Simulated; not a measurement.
**Field-gradient calculation, with input and output: InGaN2**

The run: field-gradient calculation of InGaN2 (P3m1, 4 atoms in the cell). Method and program: DFT, PBE, plane waves, PAW, no spin polarisation.

The structure derives from a Materials Project entry. Figures and captions count atoms from 1; the log counts them from 0 in places.

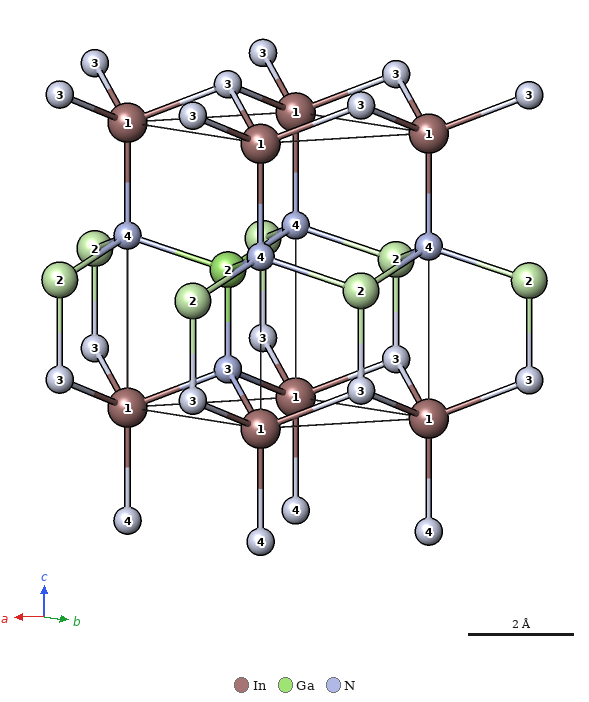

The structure (ball-and-stick view of the cell of the calculation, seen at an oblique angle; neighbours outside the cell are drawn fainter; atoms are numbered from 1 in the order of the input).

### Input
```yaml
crystal:
  lattice:
    - [3.3992882054, 0.0, 0.0]
    - [-1.6996441027, 2.9438699407, 0.0]
    - [0.0, 0.0, 5.551613]
  atoms:
    - { symbol: In, position: [0.0, 0.0, 0.998402] }
    - { symbol: Ga, position: [0.6666666667, 0.3333333333, 0.495356] }
    - { symbol: "N", position: [0.6666666667, 0.3333333333, 0.145617] }
    - { symbol: "N", position: [0.0, 0.0, 0.602224] }
kpoints:
  mp_grid: { grid: [9, 9, 5] }
scf:
  occupations: { method: fermi_dirac, width: 0.02 }
hamiltonian:
  xc: pbe
  pseudopotentials: { kind: paw, frozen_core: stored }
output:
  forces: true
  stress: true
  populations: true
  efg: { quadrupole_moments_barn: { In: 0.772, Ga: 0.107, "N": 0.02044 } }
basis:
  ecutwfc: "600 eV"
  ecutrho_ratio: 9
```

Command:
```bash
dft run input.yaml --threads 1 --pin off --max-ram 3072MiB --backend cpu --events-out ev --progress --plain --runs-dir out
```

### Output
```
In: output.efg is read without spin–orbit coupling, which moves field gradients at and beside such atoms by some per cent and up to a factor of two; PAW files take it under magnetization.noncollinear and magnetization.spin_orbit
Engine: dft, x86_64-unknown-linux-gnu
Pseudopotentials: kind: paw
Pseudopotential: In, paw, valence charge 13, recommended cutoff 420 eV (normal), In.paw
Pseudopotential: Ga, paw, valence charge 13, recommended cutoff 420 eV (normal), Ga.paw
Pseudopotential: N, paw, valence charge 5, recommended cutoff 420 eV (normal), N.paw
Functional definition: PBE
  parameter kappa = 0.804
  parameter beta = 0.06672455060314922
  exchange = pbe_x(kappa = kappa, mu = beta*pi^2/3)
  correlation = pbe_c(beta = beta)
Crystal: 4 atoms, lattice volume = 55.555 Å³
Basis set: ecut = 600 eV, 1811 PW (Γ), exchange–correlation on 90×90×144 points (8 copies of the dense FFT grid, shifted against one another)
Bands: 22, of which v1, the nominal top of the filled ones, is band 18 counted from 1 (17 counted from 0)
Symmetry: 6 space group operations
Space group: P3m1 (ITA 156), of the structure as read, at distance tolerance 3.8e-5 Å
k-points: 50 of 405 (time reversal used)
Non-local potential: In, projectors of the file, l = 0: 2, l = 1: 2, l = 2: 2, l = 3: 2
Non-local potential: Ga, projectors of the file, l = 0: 2, l = 1: 2, l = 2: 3, l = 3: 1
Non-local potential: N, projectors of the file, l = 0: 2, l = 1: 2, l = 2: 1
PAW form: soft (Blöchl's): semilocal exchange-correlation on the pseudo side does not see the compensation charge
PAW one-centre angular grid: In, 590 points (default); XC on 64 Gauss nodes
PAW one-centre angular grid: Ga, 590 points (default); XC on 64 Gauss nodes
PAW one-centre angular grid: N, 110 points (default); XC on 64 Gauss nodes
Initial density: superposition of atomic densities (neutral atoms: chi_scale 0, normalization atom), corrected by the library's trained network
Initial wavefunctions: pseudopotential atomic-orbital guess
Functional: x = pbe(κ = 0.804, μ = 0.2195149727645171), c = pbe(β = 0.06672455060314922)
SCF iter   1: F=—  HF=-10149.254400 eV  |F-HF|=—  |Δ(HF+E_count)|=         —  Δρ=2.36e-3  dr2=3.51e-3  ethr=1.77e-3  ⟨swp⟩=5.8  Hψ=4970  notcnv=0
preconditioner: auto → Resta (q_TF=auto, 2.538 Å⁻¹)  ε∞=4.8  [insulator: Δε(μ)=0.231 eV  Ē_g=15.370 eV  σ=0.020 eV  W_gap=0.99  n_scr=22 (ndim 8)  ℏωp=29.9 eV  f_vac=0.013  D(μ)=0.00/eV (n_scr^D=0)  ε∞_Penn≈4.8]
SCF iter   2: F=—  HF=-10149.254244 eV  |F-HF|=—  |Δ(HF+E_count)|=   1.55e-4  Δρ=8.61e-4  dr2=3.38e-4  ethr=9.76e-6  ⟨swp⟩=2.1  Hψ=2187  notcnv=0
SCF iter   3: F=—  HF=-10149.254303 eV  |F-HF|=—  |Δ(HF+E_count)|=   5.83e-5  Δρ=4.47e-4  dr2=1.06e-4  ethr=9.39e-7  ⟨swp⟩=2.2  Hψ=1457  notcnv=0
SCF iter   4: F=—  HF=-10149.254348 eV  |F-HF|=—  |Δ(HF+E_count)|=   4.56e-5  Δρ=1.45e-4  dr2=1.76e-5  ethr=2.95e-7  ⟨swp⟩=3.0  Hψ=2007  notcnv=0
SCF iter   5: F=—  HF=-10149.254352 eV  |F-HF|=—  |Δ(HF+E_count)|=   3.92e-6  Δρ=5.72e-5  dr2=2.03e-6  ethr=4.89e-8  ⟨swp⟩=2.0  Hψ=1900  notcnv=0
SCF iter   6: F=—  HF=-10149.254354 eV  |F-HF|=—  |Δ(HF+E_count)|=   1.77e-6  Δρ=2.37e-5  dr2=2.47e-7  ethr=5.65e-9  ⟨swp⟩=2.0  Hψ=1924  notcnv=0
SCF iter   7: F=-10149.254354 eV  HF=-10149.254354 eV  |F-HF|=2.27e-8  |Δ(HF+E_count)|=   3.71e-8  Δρ=8.55e-6  dr2=3.83e-8  ethr=2.78e-10  ⟨swp⟩=6.1  Hψ=5785  notcnv=0
SCF 1 converged in 7 iterations: F = -10149.254354 eV  dr2 = 3.83e-8
  greatest PAW one-centre occupation: 0.995 electrons in one spin orbital (limit 2), on the Ga atom at site 1 (counted from 0), in its partial waves of l = 2
```

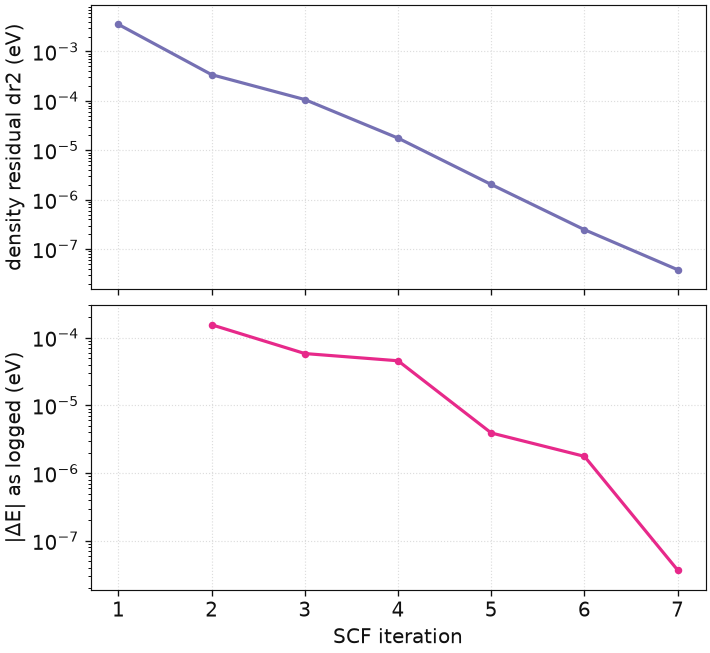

Convergence of the self-consistent field: density residual dr2 and size of the energy change against the SCF iteration. The residual falls at every step.

```
SCF converged after 7 iterations
Free energy (F): -10149.254354 eV
Harris-Foulkes:  -10149.254354 eV  (|F-HF|=2.27e-8)
Internal energy: -10149.254348 eV  (E = F + TS)
E sigma→0 (E₀):  -10149.254351 eV
Entropy (-TS):   -0.000006 eV (-0.001 meV/atom)
Fermi energy:    9.361222 eV
--- Per-component energies (eV) ---
  E_band       = -23.258884
  E_kinetic    = 617.900783
  E_local      = -3303.878204  (includes V_loc(G=0)·N_el)
  E_nonlocal   = 889.890056
  E_hartree    = 1423.010004
  E_xc         = -402.056529
  E_vxc        = -307.228111  (∫ρ·V_xc dr)
  E_paw        = -6406.207882  (= ΣΔE_a)
  E_vpaw       = -765.963039  (= ΣTr[D̂ρ^β])
  E_aug_tail   = -0.000000  (compensation charges beyond the density's cutoff)
  E_ewald      = -2967.912576
  E_smearing   = -0.000006  (= −TS)
  E_closure    = -0.000000  (closes the sum)
  Σ components = -10149.254354   (vs F -10149.254354, Δ=0.00e0)
--- Forces (eV/Å), atoms counted from 1 ---
  atom   1  In     0.00000000     0.00000000    -0.04161578
  atom   2  Ga     0.00000000    -0.00000000     0.05856433
  atom   3  N      0.00000000     0.00000000    -0.05173638
  atom   4  N      0.00000000     0.00000000     0.03482241
  max |Σ_I F_I| component: 3.46e-5 eV/Å
--- Stress (GPa, compression-positive) ---
       -0.210298       0.000000      -0.000000
        0.000000      -0.210298       0.000000
       -0.000000       0.000000       0.323279
  P = ⅓ Tr σ = -0.0324 GPa (-0.324 kbar)
--- PAW observables at the nuclei: V_zz in 10²¹ V/m², potentials from the cell's mean, atoms counted from 1 ---
  atom   1  In V_zz =    +2.518249   η = 0.0000   by run symmetry: allowed   C_q = +47.0079 MHz
            electrostatic potential = -7940.285895 V   contact ρ = none
  atom   2  Ga V_zz =    -2.761346   η = 0.0000   by run symmetry: allowed   C_q = -7.1443 MHz
            electrostatic potential = -4134.176417 V   contact ρ = none
  atom   3  N  V_zz =    +1.471565   η = 0.0000   by run symmetry: allowed   C_q = +0.7273 MHz
            electrostatic potential = -518.192311 V   contact ρ = none
  atom   4  N  V_zz =    -0.822575   η = 0.0000   by run symmetry: allowed   C_q = -0.4065 MHz
            electrostatic potential = -517.617768 V   contact ρ = none
--- Band table (eV; the first three rows and the last of 50) ---
  k-point 0: bands = ["-5.8535", "-5.6162", "-4.4465", "-4.4465", "-4.3730", "-4.3056", "-4.3056", "-4.1170", "-4.1170", "-3.7580", "-3.7580", "-2.4577", "2.8809", "8.0957", "8.0957", "8.9495", "9.2363", "9.2363", "9.4708", "12.4036", "16.6383", "18.1669"]
  k-point 1: bands = ["-5.8175", "-5.5897", "-4.4468", "-4.4468", "-4.3092", "-4.3092", "-4.3009", "-4.1123", "-4.1123", "-3.7593", "-3.7593", "-2.7889", "3.4291", "7.7685", "8.1634", "8.1634", "9.1614", "9.1614", "10.5371", "12.4130", "16.3592", "18.1775"]
  k-point 2: bands = ["-5.7667", "-5.5374", "-4.4471", "-4.4471", "-4.3152", "-4.3152", "-4.1047", "-4.1047", "-4.0390", "-3.7614", "-3.7614", "-3.4257", "4.6868", "6.2977", "8.3022", "8.3022", "9.0108", "9.0108", "11.5295", "12.3685", "15.8192", "17.8355"]
  k-point 49: bands = ["-5.8023", "-5.3914", "-4.3780", "-4.3416", "-4.3365", "-4.2985", "-3.9961", "-3.9355", "-3.8510", "-3.8136", "-2.4291", "-1.6683", "3.3901", "4.0894", "5.2355", "6.0745", "7.4288", "7.9523", "14.5270", "14.7217", "14.9509", "16.1923"]
--- Löwdin populations: 4 sites ---
  site symbol       q [e]
     0     In     12.0918
     1     Ga     12.2747
     2      N      5.8286
     3      N      5.7289
  spilling = 0.002110 (of n_electrons = 36.000000)
```

### File populations.tsv
```
# site	symbol	l	j	q
# orbitals = lowdin
# n_electrons = 36.000000
# spilling = 0.002110
0	In	0_5S	-	0.787518
0	In	1_5P	-	1.332058
0	In	2_4D	-	9.972261
1	Ga	0_4S	-	0.879205
1	Ga	1_4P	-	1.411951
1	Ga	2_3D	-	9.983559
2	N	0_2S	-	1.477579
2	N	1_2P	-	4.350977
3	N	0_2S	-	1.493343
3	N	1_2P	-	4.235588
```

### Key numbers

- outcome: converged
- space group (tolerance 0.01 Å): P3m1 (156)
- electrons treated: 36
- free energy: −10149.2544 eV
- Fermi energy: 9.361 eV
- pressure: −0.03 GPa
- field gradient V_zz (10²¹ V/m²): In 2.52, Ga −2.76, N 1.47, N −0.82
- largest force (length of the vector), held atoms and coordinates included: 0.059 eV/Å
- hardware: 1 thread of AMD EPYC (Zen 5), 64 GiB of memory available, shared host
- wall time: 3.5 s
- peak memory: 0.54 GiB

### Remarks

Settings chosen away from the usual ones: basis.ecutwfc = "600 eV", basis.ecutrho_ratio = 9. The program warns: the field gradients leave out spin–orbit coupling.
